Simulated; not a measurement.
# BaWO₄: thermopower of holes and electrons

BaWO₄ in the tetragonal space group I4₁/a, with a = 5.667 Å and c = 12.739 Å. The bands were computed in the unnamed code with PBEsol on 8 × 8 × 8 k-points. Transport follows from them with one relaxation time τ for all states and with bands that stay as they are when carriers are added.

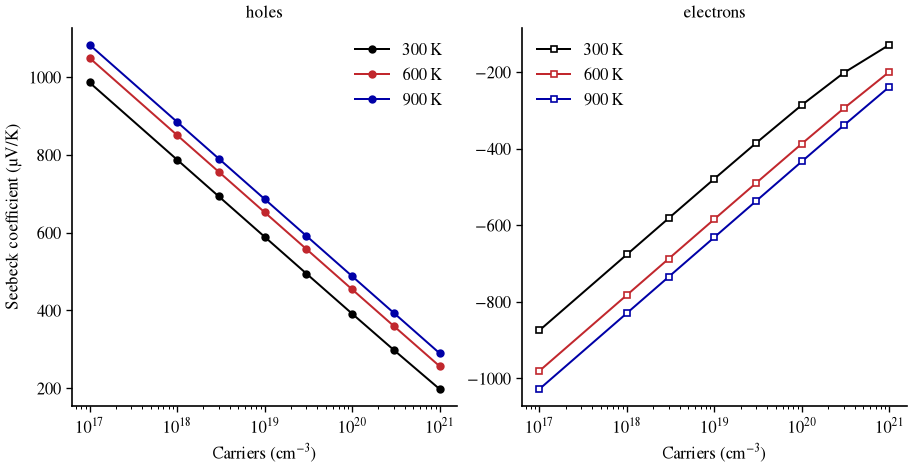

With 10²⁰ carriers per cm³ at 300 K, holes give 392 µV/K and electrons −286 µV/K. The density-of-states masses at 300 K, all valleys counted, are 9.7 m_e for holes and 4.1 m_e for electrons; the heavier side has the larger |S|. Between 10¹⁸ and 10¹⁹ cm⁻³ |S| of electrons falls by 198 µV/K, close to (k_B/e) ln 10 = 198 µV/K, the step per tenfold doping when carriers are few enough for Boltzmann statistics. From 10²⁰ to 10²¹ cm⁻³ |S| of electrons falls by only 157 µV/K; at the heavier doping the Fermi level lies 0.07 eV inside the band. Heating from 300 to 900 K raises |S| at every doping shown. A crystal with so wide a gap can hardly be doped like this; the curves show what its bands alone would give. The bands have no spin–orbit coupling, which in a crystal with W shifts and splits the band edges somewhat.

Wall times in the study that this comes from, which may hold more runs than are used here (unnamed code, PBEsol, BaWO4, 12 atoms, cutoff 420 eV), all on 1 × NVIDIA GB200 with 16 threads of Arm Neoverse V2, shared host:

| run | k-mesh | dense mesh | runs | wall time |
| --- | --- | --- | --- | --- |
| SCF | 4×4×4 | – | 1 | 1.6 s |
| relaxation of atoms | 6×6×6 | – | 1 | 3.5 s |
| SCF, dense-mesh levels and bands, from a saved state | 6×6×6 | 8×8×8 | 1 | 2.3 s |
| SCF and states at listed k-points, from a saved state | 6×6×6 | – | 3 | 1.8 to 2.8 s each |
